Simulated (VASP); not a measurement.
# PbSe (Clausthalite) with r2SCAN: from relaxation to properties, part 2 of 3

Aim: relax PbSe (Clausthalite), then compute properties on the relaxed cell. Left out of this account: 1 further run (relaxation: a spoilt try). The start is a cell from a database of measured crystal structures.

VASP 6.6.1; r2SCAN; plane waves and PAW (Pb_d, Se).

So far, gap on the k-mesh (eV): step 2 (full relaxation (r2SCAN)) 0.667; step 3 (second relaxation) 0.667. The relaxed cell has a = 6.175 Å (conventional setting).

### 4. Single point with fields (r2SCAN)

The relaxed cell gets a fresh self-consistent run, on a basis set for its own volume, to fix the density and to check the remaining stress.

INCAR reads:

```
SYSTEM = PbSe
PREC = Accurate
ENCUT = 400
EDIFF = 1E-06
NELM = 100
ISMEAR = 0
SIGMA = 0.05
LREAL = .FALSE.
ALGO = Normal
METAGGA = R2SCAN
LASPH = .TRUE.
NBANDS = 16
LORBIT = 11
LWAVE = .FALSE.
LCHARG = .TRUE.
ISIF = 2
LELF = .TRUE.
LVHAR = .TRUE.
```

POSCAR reads:

```
PbSe
1.0
    0.0000000000      3.0873736665      3.0873736665
    3.0873736665      0.0000000000      3.0873736665
    3.0873736665      3.0873736665      0.0000000000
Pb Se
1 1
Direct
    0.0000000000      0.0000000000      0.0000000000
    0.5000000000      0.5000000000      0.5000000000
```

KPOINTS reads:

```
Automatic mesh
0
Gamma
6 6 6
0 0 0
```

The projector-augmented-wave data sets are Pb_d and Se (PBE family, release 64).

The run is started by

```console
> mpirun -np 2 vasp_std
```

The program printed:

```text
[banner, memory and clock lines left out]
running    2 mpi-ranks, on    1 nodes
 distrk:  each k-point on    2 cores,    1 groups
 distr:  one band on    1 cores,    2 groups

 POSCAR found type information on POSCAR PbSe
 POSCAR found :  2 types and       2 ions
 [... a notice as in an earlier step ...]

 LDA part: xc-table for (None), standard interpolation
 POSCAR, INCAR and KPOINTS ok, starting setup
 FFT: planning ... GRIDC
 FFT: planning ... GRID_SOFT
 FFT: planning ... GRID
 WAVECAR not read
 entering main loop
       N       E                     dE             d eps       ncg     rms          rms(c)
DAV:   1     0.838201545132E+02    0.83820E+02   -0.86002E+03   512   0.106E+03
DAV:   2    -0.661116495102E+02   -0.14993E+03   -0.14587E+03   560   0.307E+02
[... 2 cycles as in an earlier step ...]
DAV:   5    -0.766935512947E+02   -0.71442E-02   -0.71441E-02   728   0.239E+00    0.295E+00
DAV:   6    -0.719388549210E+02    0.47547E+01   -0.19973E+00   592   0.248E+01    0.218E+00
DAV:   7    -0.719239579399E+02    0.14897E-01   -0.23690E-01   648   0.412E+00    0.112E+00
DAV:   8    -0.719354008571E+02   -0.11443E-01   -0.15366E-02   664   0.154E+00    0.527E-01
[... 3 cycles as in an earlier step ...]
DAV:  12    -0.719395608914E+02    0.32137E-04   -0.93914E-05   664   0.146E-01    0.687E-03
DAV:  13    -0.719395610350E+02   -0.14359E-06   -0.82455E-06   728   0.358E-02
   1 F= -.71939561E+02 E0= -.71939561E+02  d E =-.927736E-11
```

The job ended after 35 s (2 MPI ranks of AMD EPYC 7R43, shared host; peak memory 0.19 GiB).

OUTCAR, selected parts (step 4):

```text
The static configuration has the point symmetry O_h .

 Found     16 irreducible k-points:

   NELECT =      20.0000    total number of electrons

 E-fermi :   4.7832

  Total        0.0025549      0.0025549      0.0025549      0.0000000      0.0000000     -0.0000000
  in kB        0.0695477      0.0695477      0.0695477      0.0000000      0.0000000     -0.0000000
  external PRESSURE =       0.0695477 kB  Pullay stress =       0.0000000 kB

 POSITION                                       TOTAL-FORCE (eV/Angst)
 -----------------------------------------------------------------------------------
      0.00000      0.00000      0.00000         0.000000      0.000000     -0.000000
      3.08737      3.08737      3.08737         0.000000      0.000000      0.000000
 -----------------------------------------------------------------------------------
    total drift:                               -0.000000      0.000000      0.000000

  FREE ENERGIE OF THE ION-ELECTRON SYSTEM (eV)
  ---------------------------------------------------
  free  energy   TOTEN  =       -71.9395610350 eV

  energy  without entropy=      -71.9395610350  energy(sigma->0) =      -71.93956103

[... 16 parts as in an earlier step ...]
```

Numbers from this step:

```yaml
scf_cycles: 13
```

Valence electrons inside each PAW sphere by angular momentum. Sphere charges, by row:

```tsv
atom	s (e)	p (e)	d (e)	tot (e)
Pb1	1.476	0.502	9.833	11.81
Se2	1.46	2.386	0.016	3.862
```

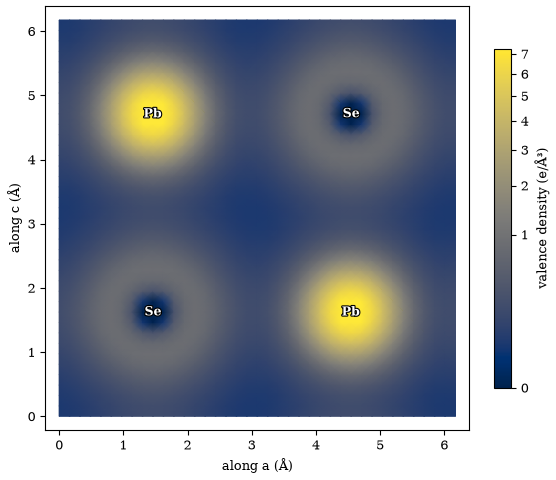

Valence density in the ac plane of the conventional cell at fractional y = 0.000, with atoms of Pb and Se within 0.2 Å of it. It is the smooth field of the valence electrons, not physical close to the nuclei. The map starts off the cell's origin, so that atoms lie inside it. The colour scale is stretched toward low values.

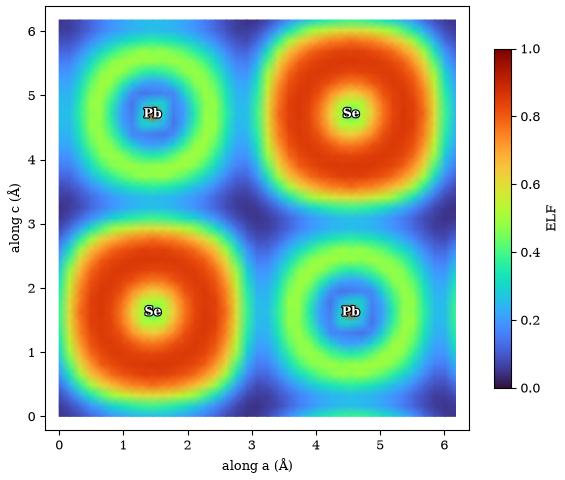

ELF in the ac plane of the conventional cell at fractional y = 0.000, with atoms of Pb and Se within 0.2 Å of it. It is the smooth field of the valence electrons, not physical close to the nuclei. The map starts off the cell's origin, so that atoms lie inside it.

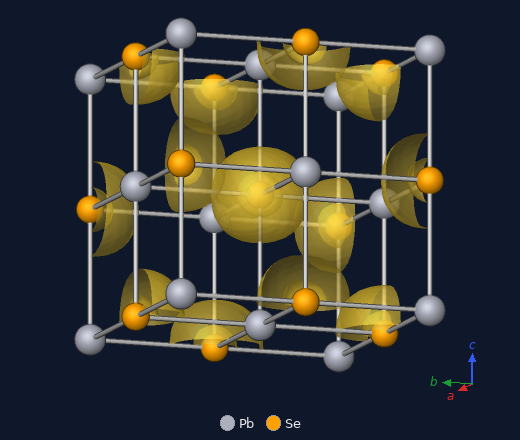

Surface of ELF = 0.78.

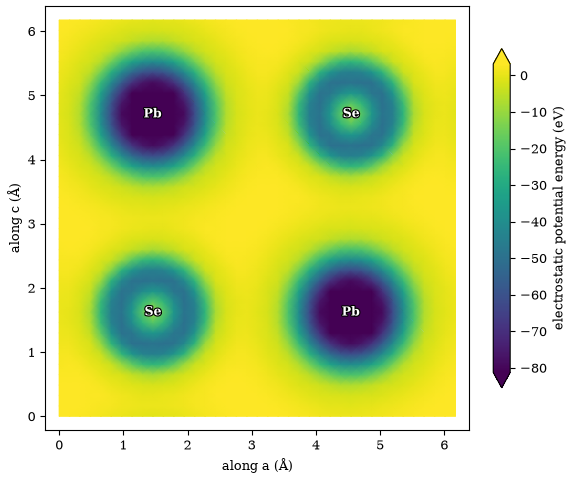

Electrostatic potential energy in the ac plane of the conventional cell at fractional y = 0.000, with atoms of Pb and Se within 0.2 Å of it. With pseudopotentials it is smooth inside the atoms' cores, unlike the true potential. The map starts off the cell's origin, so that atoms lie inside it.

In this run the pressure is 0.01 GPa, small enough to go on.

### 5. Bands along the symmetry lines (r2SCAN)

The mesh alone shows little of the dispersion and can miss band extrema, so KPOINTS_OPT adds a path through the symmetry points after the self-consistent cycle.

INCAR reads:

```
SYSTEM = PbSe
PREC = Accurate
ENCUT = 400
EDIFF = 1E-06
NELM = 100
ISMEAR = 0
SIGMA = 0.05
LREAL = .FALSE.
ALGO = Normal
METAGGA = R2SCAN
LASPH = .TRUE.
NBANDS = 22
LORBIT = 11
LWAVE = .FALSE.
LCHARG = .FALSE.
KPAR = 2
```

POSCAR is that of step 4.

KPOINTS is that of step 4.

KPOINTS_OPT reads:

```
Line mode
16
Line-mode
Reciprocal
  0.00000000   0.00000000   0.00000000 GAMMA
  0.50000000   0.00000000   0.50000000 X

  0.50000000   0.00000000   0.50000000 X
  0.50000000   0.25000000   0.75000000 W

  0.50000000   0.25000000   0.75000000 W
  0.37500000   0.37500000   0.75000000 K

  0.37500000   0.37500000   0.75000000 K
  0.00000000   0.00000000   0.00000000 GAMMA

  0.00000000   0.00000000   0.00000000 GAMMA
  0.50000000   0.50000000   0.50000000 L

  0.50000000   0.50000000   0.50000000 L
  0.62500000   0.25000000   0.62500000 U

  0.62500000   0.25000000   0.62500000 U
  0.50000000   0.25000000   0.75000000 W

  0.50000000   0.25000000   0.75000000 W
  0.50000000   0.50000000   0.50000000 L

  0.50000000   0.50000000   0.50000000 L
  0.37500000   0.37500000   0.75000000 K

  0.62500000   0.25000000   0.62500000 U
  0.50000000   0.00000000   0.50000000 X
```

The run is started by

```console
> mpirun -np 2 vasp_std
```

The program printed:

```text
[... set-up lines as in an earlier step ...]
 entering main loop
       N       E                     dE             d eps       ncg     rms          rms(c)
DAV:   1     0.972921187841E+02    0.97292E+02   -0.79868E+03   704   0.790E+02
DAV:   2    -0.634421846303E+02   -0.16073E+03   -0.15134E+03   758   0.259E+02
DAV:   3    -0.763621513641E+02   -0.12920E+02   -0.12798E+02   880   0.790E+01
DAV:   4    -0.766826939608E+02   -0.32054E+00   -0.32036E+00   826   0.126E+01
DAV:   5    -0.766937303525E+02   -0.11036E-01   -0.11036E-01  1002   0.239E+00    0.294E+00
DAV:   6    -0.719380472177E+02    0.47557E+01   -0.15931E+00   854   0.180E+01    0.210E+00
DAV:   7    -0.719245438886E+02    0.13503E-01   -0.21637E-01   836   0.314E+00    0.113E+00
DAV:   8    -0.719353989985E+02   -0.10855E-01   -0.13563E-02   838   0.110E+00    0.572E-01
DAV:   9    -0.719397223939E+02   -0.43234E-02   -0.75619E-03   770   0.784E-01    0.194E-01
DAV:  10    -0.719395821066E+02    0.14029E-03   -0.20245E-04   968   0.144E-01    0.127E-01
DAV:  11    -0.719396077285E+02   -0.25622E-04   -0.86907E-04   952   0.315E-01    0.518E-02
DAV:  12    -0.719395606534E+02    0.47075E-04   -0.12482E-04   952   0.125E-01    0.120E-02
DAV:  13    -0.719395608065E+02   -0.15304E-06   -0.94163E-06  1020   0.286E-02
   1 F= -.71939561E+02 E0= -.71939561E+02  d E =-.214434E-19
 Start KPOINTS_OPT (optional k-point list driver)
k-point batch [1-16\160]
       N       E                     dE             ncg
DAV:   1     0.603578314847E+03   -0.39894E+04      704
DAV:   2    -0.202547072379E+04   -0.26290E+04      798
DAV:   3    -0.221611264112E+04   -0.19064E+03      814
DAV:   4    -0.222068255465E+04   -0.45699E+01      868
DAV:   5    -0.222086040512E+04   -0.17785E+00      950
DAV:   6    -0.222086845277E+04   -0.80476E-02      994
DAV:   7    -0.222086856617E+04   -0.11340E-03      958
DAV:   8    -0.222086856768E+04   -0.15150E-05      734
DAV:   9    -0.222086856783E+04   -0.14674E-06      594
[...]
k-point batch [145-160\160]
       N       E                     dE             ncg
DAV:   1     0.378810496331E+03   -0.91141E+04      724
DAV:   2    -0.211605396012E+04   -0.24949E+04      772
DAV:   3    -0.230730080196E+04   -0.19125E+03      936
DAV:   4    -0.231170696251E+04   -0.44062E+01      830
DAV:   5    -0.231186397118E+04   -0.15701E+00     1004
DAV:   6    -0.231187082209E+04   -0.68509E-02      940
DAV:   7    -0.231187091177E+04   -0.89683E-04     1042
DAV:   8    -0.231187091276E+04   -0.99071E-06      748
```

The job ended after 3.1 min (2 MPI ranks; peak memory 0.27 GiB; 6.2 min of CPU time).

Parts of OUTCAR (step 5):

```text
   k-points           NKPTS =     16   k-points in BZ     NKDIM =     16   number of bands    NBANDS=     22

   NELECT =      20.0000    total number of electrons

 E-fermi :   4.8789

 k-point     1 :       0.0000    0.0000    0.0000
  band No.  band energies     occupation
    ...
      6      -9.3304      2.00000
      7      -1.8052      2.00000
      8       2.6879      2.00000
      9       2.6879      2.00000
     10       2.6879      2.00000
     11       9.5731      0.00000
     12       9.5731      0.00000
     13       9.5731      0.00000
     14      11.6080      0.00000
     15      11.6080      0.00000
    ...

  Total        0.0065145      0.0065145      0.0065145     -0.0000000      0.0000000     -0.0000000
  in kB        0.1773345      0.1773345      0.1773345     -0.0000000      0.0000000     -0.0000000
  external PRESSURE =       0.1773345 kB  Pullay stress =       0.0000000 kB

 POSITION                                       TOTAL-FORCE (eV/Angst)
 -----------------------------------------------------------------------------------
      0.00000      0.00000      0.00000         0.000000     -0.000000      0.000000
      3.08737      3.08737      3.08737        -0.000000      0.000000     -0.000000
 -----------------------------------------------------------------------------------
    total drift:                               -0.000000      0.000000      0.000000

  FREE ENERGIE OF THE ION-ELECTRON SYSTEM (eV)
  ---------------------------------------------------
  free  energy   TOTEN  =       -71.9395608065 eV

  energy  without entropy=      -71.9395608065  energy(sigma->0) =      -71.93956081

[... 8 parts as in an earlier step ...]

[... 8 further parts left out ...]
```

Spin-orbit coupling is off here; with elements this heavy it splits and shifts levels by tenths of an eV or more.

This step gave:

```yaml
bands: 22
fermi_energy: 4.879 eV
pressure: 0.01773 GPa
least_gap_on_mesh_and_path: 0.6668 eV
least_direct_gap_on_mesh_and_path: 0.6668 eV
valence_top_at_k: 0.5, 0.5, 0.5
least_direct_gap_at_k: 0.5, 0.5, 0.5
```

The electronic bands at the labelled points (eV, zero at the valence-band top; v1 is the highest filled band, c1 the lowest empty one):

```tsv
point	v4	v3	v2	v1	c1	c2	c3	c4
Γ	-6.38	-1.88	-1.88	-1.88	5.00	5.00	5.00	7.04
X	-7.48	-4.91	-3.20	-3.20	4.15	5.91	5.91	6.38
W	-8.11	-4.17	-4.17	-0.81	2.21	5.31	5.31	8.16
K	-8.13	-4.51	-2.70	-2.34	3.70	4.28	5.77	6.28
Γ	-6.38	-1.88	-1.88	-1.88	5.00	5.00	5.00	7.04
L	-8.89	-1.48	-1.48	0.00	0.67	1.99	1.99	9.07
U	-8.13	-4.51	-2.70	-2.34	3.70	4.28	5.77	6.28
W	-8.11	-4.17	-4.17	-0.81	2.21	5.31	5.31	8.16
L	-8.89	-1.48	-1.48	0.00	0.67	1.99	1.99	9.07
K	-8.13	-4.51	-2.70	-2.34	3.70	4.28	5.77	6.28
jump to U	-8.13	-4.51	-2.70	-2.34	3.70	4.28	5.77	6.28
X	-7.48	-4.91	-3.20	-3.20	4.15	5.91	5.91	6.38
```

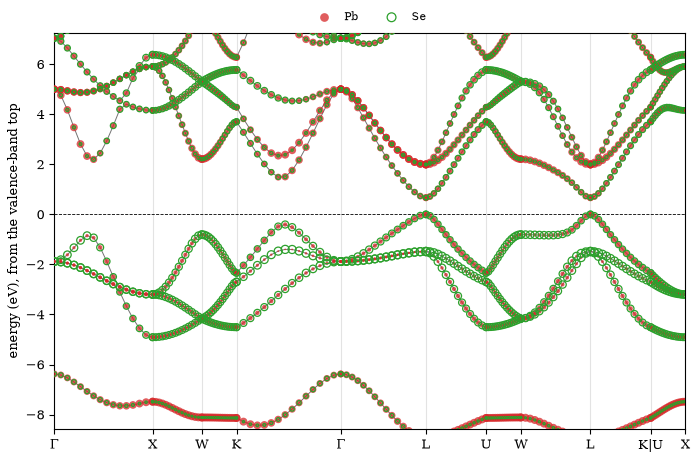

Electronic bands along the path; dots are coloured as in the legend, and their area grows with the weight.

The path finds the gap of the mesh within 0.02 eV, so the mesh comes close to both band edges.

### 6. Density of states (r2SCAN)

Here the states are counted by energy and projected on the atoms. The mesh is finer than in the run before.

INCAR, as its differences from that of step 5:

```diff
@@ -5,3 +5,3 @@
 NELM = 100
-ISMEAR = 0
+ISMEAR = -5
 SIGMA = 0.05
@@ -16 +16,2 @@
 KPAR = 2
+NEDOS = 2001
```

POSCAR is that of step 5.

KPOINTS reads:

```
Automatic mesh
0
Gamma
9 9 9
0 0 0
```

The run is started by

```console
> mpirun -np 2 vasp_std
```

The program printed:

```text
[... set-up lines as in an earlier step ...]
 entering main loop
       N       E                     dE             d eps       ncg     rms          rms(c)
DAV:   1     0.932363298555E+02    0.93236E+02   -0.78798E+03  1560   0.770E+02
DAV:   2    -0.644417206124E+02   -0.15768E+03   -0.14921E+03  1626   0.254E+02
DAV:   3    -0.763943652433E+02   -0.11953E+02   -0.11870E+02  1924   0.752E+01
DAV:   4    -0.766816322245E+02   -0.28727E+00   -0.28709E+00  1806   0.121E+01
DAV:   5    -0.766925900215E+02   -0.10958E-01   -0.10957E-01  2180   0.237E+00    0.295E+00
DAV:   6    -0.719357437487E+02    0.47568E+01   -0.16004E+00  1846   0.181E+01    0.209E+00
DAV:   7    -0.719225684986E+02    0.13175E-01   -0.22223E-01  1816   0.316E+00    0.114E+00
DAV:   8    -0.719334431305E+02   -0.10875E-01   -0.13432E-02  1870   0.109E+00    0.577E-01
DAV:   9    -0.719378150713E+02   -0.43719E-02   -0.78058E-03  1738   0.799E-01    0.197E-01
DAV:  10    -0.719376707262E+02    0.14435E-03   -0.20870E-04  2080   0.146E-01    0.130E-01
DAV:  11    -0.719376923633E+02   -0.21637E-04   -0.90025E-04  2126   0.321E-01    0.514E-02
DAV:  12    -0.719376447492E+02    0.47614E-04   -0.12507E-04  2066   0.125E-01    0.125E-02
DAV:  13    -0.719376448264E+02   -0.77209E-07   -0.10245E-05  2198   0.299E-02    0.422E-03
DAV:  14    -0.719376448053E+02    0.21106E-07   -0.14643E-07  1094   0.263E-03
   1 F= -.71937645E+02 E0= -.71937645E+02  d E =0.000000E+00
```

The job ended after 87 s (2 MPI ranks; peak memory 0.28 GiB; 2.9 min of CPU time).

From OUTCAR (step 6):

```text
   k-points           NKPTS =     35   k-points in BZ     NKDIM =     35   number of bands    NBANDS=     22

   NELECT =      20.0000    total number of electrons

 E-fermi :   4.4557

 k-point     1 :       0.0000    0.0000    0.0000
  band No.  band energies     occupation
    ...
      6      -9.3282      2.00000
      7      -1.8044      2.00000
      8       2.6899      2.00000
      9       2.6899      2.00000
     10       2.6899      2.00000
     11       9.5734      0.00000
     12       9.5734      0.00000
     13       9.5734      0.00000
     14      11.6086      0.00000
     15      11.6086      0.00000
    ...

  Total        0.0159076      0.0159076      0.0159076      0.0000000      0.0000000      0.0000000
  in kB        0.4330301      0.4330301      0.4330301      0.0000000      0.0000000      0.0000000
  external PRESSURE =       0.4330301 kB  Pullay stress =       0.0000000 kB

  FREE ENERGIE OF THE ION-ELECTRON SYSTEM (eV)
  ---------------------------------------------------
  free  energy   TOTEN  =       -71.9376448053 eV

  energy  without entropy=      -71.9376448053  energy(sigma->0) =      -71.93764481

[... 7 parts as in an earlier step ...]

[... 10 further parts left out ...]
```

This step gave:

| Quantity | Value |
| --- | --- |
| SCF cycles | 14 |
| irreducible k-points | 35 |
| free energy (TOTEN) | -71.9376 eV |
| Fermi energy | 4.456 eV |
| pressure | 0.04330 GPa |
| valence top at k | 0.4444, 0, 0 |
| conduction bottom at k | 0.4444, 0, 0 |
| least direct gap at k | 0.4444, 0, 0 |
| gap on the k-mesh | 0.9511 eV |
| least direct gap on the k-mesh | 0.9511 eV |

The density of states has structure finer than the step of the table below, so its rows give means over 1 eV, whole bins alone (the curve runs from -12.0 to 8.84 eV). Peaks (eV: height): total -8.2: 2.37, -1.8: 2.27, -0.8: 2.30, 4.7: 3.12; Se p -8.2: 0.12, -1.8: 0.989, -0.8: 0.965, 4.7: 0.607; Pb p -2.8: 0.21, 2.4: 0.535, 4.7: 0.806; Pb s -8.1: 1.41, -0.8: 0.275; Se s -7.6: 0.109, -0.8: 0.0138, 2.1: 0.0772.

States under -12.0 eV and over 8.8 eV are left out. The density of states by energy, zero at the valence-band top; means over each step; values in states/eV/cell:

```tsv
energy (eV)	total	Se p	Pb p	Pb s	Se s
-10	0	0	0	0	0
-9	0.126	0.00781	1.5e-4	0.0717	0.00179
-8	1.65	0.0749	0.00305	0.973	0.0743
-7	0.217	0.00766	5.0e-4	0.119	0.0354
-6	0.00466	6.4e-5	0	0.00262	0.00106
-5	0.0366	0.00983	0.00473	4.0e-4	2.2e-5
-4	0.695	0.205	0.0846	0.00791	0.00171
-3	1.63	0.573	0.172	0.0188	0.00557
-2	2.04	0.849	0.145	0.0447	0.00744
-1	1.45	0.599	0.0663	0.156	0.00858
0	0.132	0.0505	0.00571	0.0220	0.00112
1	0.0816	0.00601	0.0217	0.00107	0.00624
2	1.04	0.0754	0.337	0.00845	0.0550
3	1.38	0.141	0.490	0.0131	0.0272
4	1.51	0.239	0.459	0.0152	0.0106
5	1.69	0.376	0.421	0.00951	0.00368
6	0.773	0.138	0.176	0.00315	0.00216
7	0.833	0.0262	0.121	0.00326	0.00386
8	0.887	0.0220	0.0848	0.00336	0.00366
```

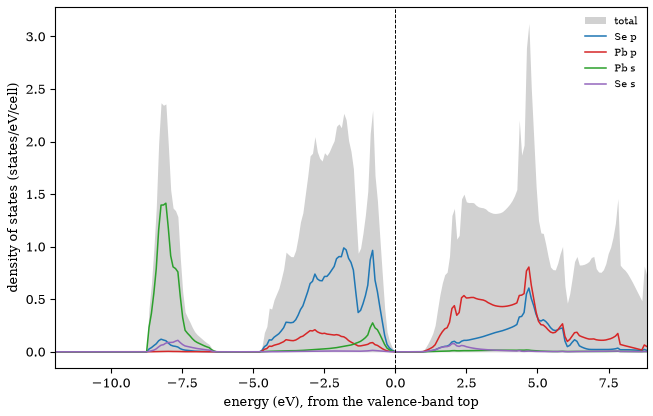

Density of states against energy.

The gap on this mesh is 0.95 eV, over the 0.67 eV of the band run, since this mesh misses a band edge. In the top eV of the valence band the largest shares in the PAW spheres are Se p 41 % and Pb s 13 %; in the lowest eV of the conduction band, Pb p 29 %, Se p 7 % and Se s 7 %. The rest lies in smaller channels or between the spheres.

(Part 2 of 3 ends here.)

[Lines on the potential files, build, host, timing and source positions are cut from VASP's logs without a mark.]

[Logs are printed without paths, hosts, clocks, repeated set-up lines and the standing remarks that a program may print on its own settings, such as how far it seeks lower states.]

[Hosts, paths, dates, database ids (printed as entryN), source tags and the programs' standing remarks are cut or masked in the printed files.]

[A measured line is paired with the nearest computed mode of its activity, which favours agreement.]

[In band tables of VASP the shares of atoms and orbitals are scaled to a sum of 1 inside the atoms' spheres.]
